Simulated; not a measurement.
## Run report: CH5BF3N, single-point calculation

CH5BF3N, computed with RKS PBE0-D4/def2-TZVPP.

The geometry is the product side of a reaction. The reaction was set up to form B1–N6 and F2–H5 and to break B1–F2 and H5–N6 (atoms counted from 1 in the order of the input); sticks are drawn by distance alone. The geometry comes from this level: PBE0-D4/def2-TZVP.

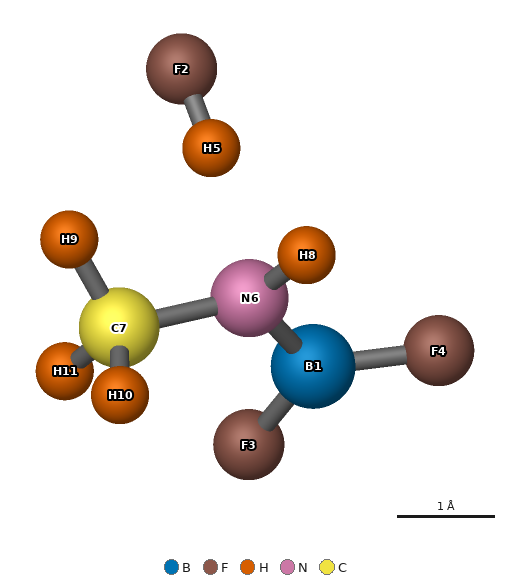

The input geometry (ball-and-stick view, seen at a tilt; atoms are numbered from 1 in the order of the input).

### Input
```yaml
crystal:
  periodic: [false, false, false]
  atoms:
    - {symbol: B, position_ang: [-1.163826, 0.869468, 0.226503]}
    - {symbol: F, position_ang: [-0.137115, -2.112950, 1.410543]}
    - {symbol: F, position_ang: [-1.924467, 0.669254, -0.837380]}
    - {symbol: F, position_ang: [-1.680585, 1.514664, 1.260858]}
    - {symbol: H, position_ang: [-0.119386, -1.238294, 1.064148]}
    - {symbol: N, position_ang: [0.157107, 0.377215, 0.280975]}
    - {symbol: C, position_ang: [0.895873, -0.101707, -0.880331]}
    - {symbol: H, position_ang: [0.733213, 0.725716, 1.033441]}
    - {symbol: H, position_ang: [1.560639, -0.919784, -0.599445]}
    - {symbol: H, position_ang: [1.487894, 0.693935, -1.339284]}
    - {symbol: H, position_ang: [0.190753, -0.477518, -1.619928]}
basis:
  gaussian: {orbitals: def2-TZVPP}
hamiltonian: {xc: pbe0, dispersion: d4}
output: {orbitals: {seedname: orbitals}}
```

Machine: 8 threads of Arm Neoverse V2, 23 GiB of memory available, shared host.

Launched with:
```bash
dft run in.yaml --threads 8 --pin off --events-out ev --progress --plain --max-ram 19148MiB
```

### Output
```
Functional definition: PBE0
  name "PBE0"
  cite "Adamo & Barone, J. Chem. Phys. 110, 6158 (1999) doi:10.1063/1.478522"
  cite "Perdew, Burke & Ernzerhof, Phys. Rev. Lett. 77, 3865 (1996) doi:10.1103/PhysRevLett.77.3865"
  parent pbe
  parameter a = 0.25
  parameter kappa = 0.804
  parameter beta = 0.06672455060314922
  exchange = (1 - a)*pbe_x(kappa = kappa, mu = beta*pi^2/3) + a*exact_x
  correlation = pbe_c(beta = beta)
1267 factors; their error is unknown
mean field evaluation 1: about -11425.7528 eV, gradient 6.8e1 eV
mean field evaluation 2: about -11421.5223 eV, gradient 8.4e1 eV
mean field evaluation 4: about -11433.4069 eV, gradient 2.7e0 eV
mean field evaluation 8: about -11433.4200 eV, gradient 4.4e-2 eV
mean field evaluation 16: about -11433.4546 eV, gradient 7.0e-5 eV
mean field -11433.45458890 eV, -420.1717062682 hartree, gradient 7.0e-5 eV, S^2 0.000000; 0 other end points of the search recorded, 0 dependent functions left out
reference -11433.45461858 eV, -420.1717073590 hartree; 25, 25 occupied and 231, 231 virtual orbitals, 1267 factors
Total energy: -11433.59855080 eV, -420.1769967703 hartree
```

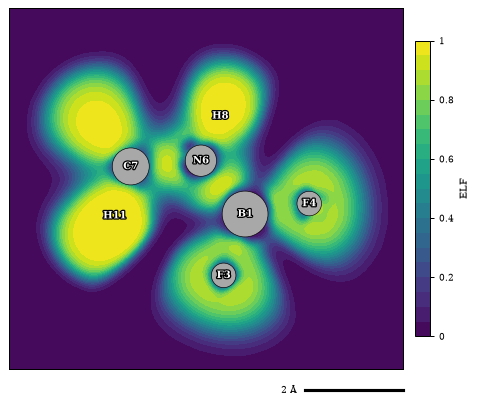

ELF on the plane of atoms F3, B1 and F4. Grey discs, where drawn, cover atomic cores. B–N (1.41 Å): the ELF peaks at about 0.95 between the atoms, which marks a polar covalent bond. N–H (1.01 Å): the ELF climbs to about 1 towards the hydrogen, as it does in any bond to H; a covalent bond by its length.

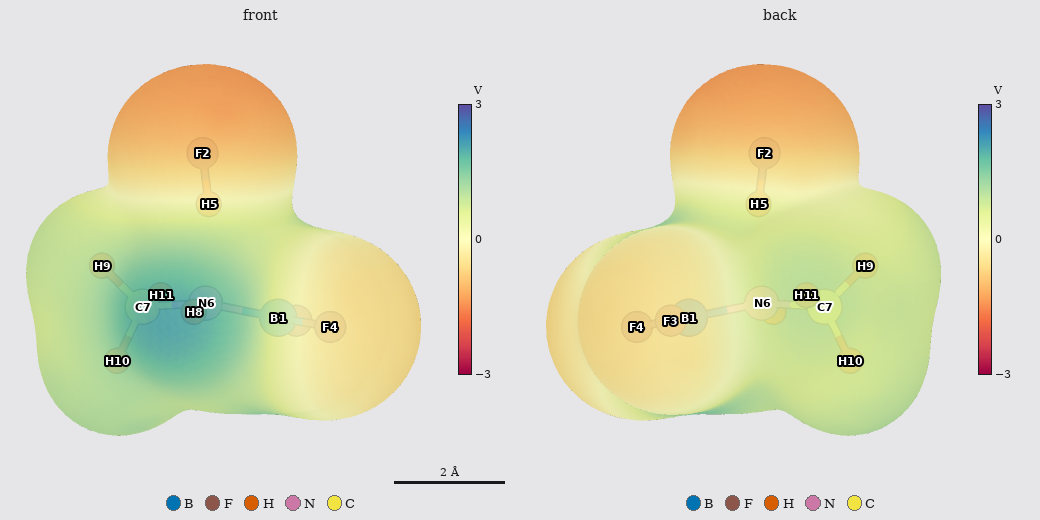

The molecular electrostatic potential painted on the density surface at 0.001 e/bohr³, seen at a tilt and from behind; red is negative and blue positive.

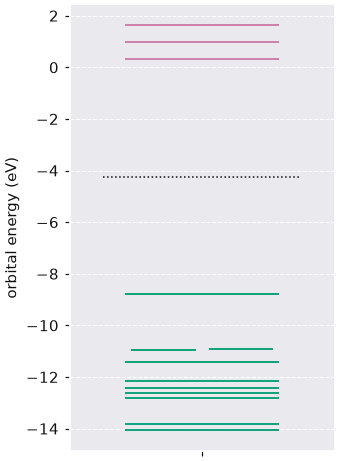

Orbital energies near the frontier; the dotted line parts filled from empty levels, and levels within 0.02 eV of each other stand side by side. Highest filled −8.80 eV, lowest empty 0.30 eV, 9.10 eV apart.

### Key numbers

| quantity | value |
| --- | --- |
| outcome | converged |
| total energy | −11433.5986 eV |
| mean-field energy | −11433.4546 eV |
| dispersion energy | −0.1439 eV |
| SCF solution under orbital rotations | stable |
| HOMO | −8.80 eV |
| LUMO | 0.30 eV |
| wall time | 1.4 s (CPU time 9.8 s) |
| peak memory | 0.59 GiB |
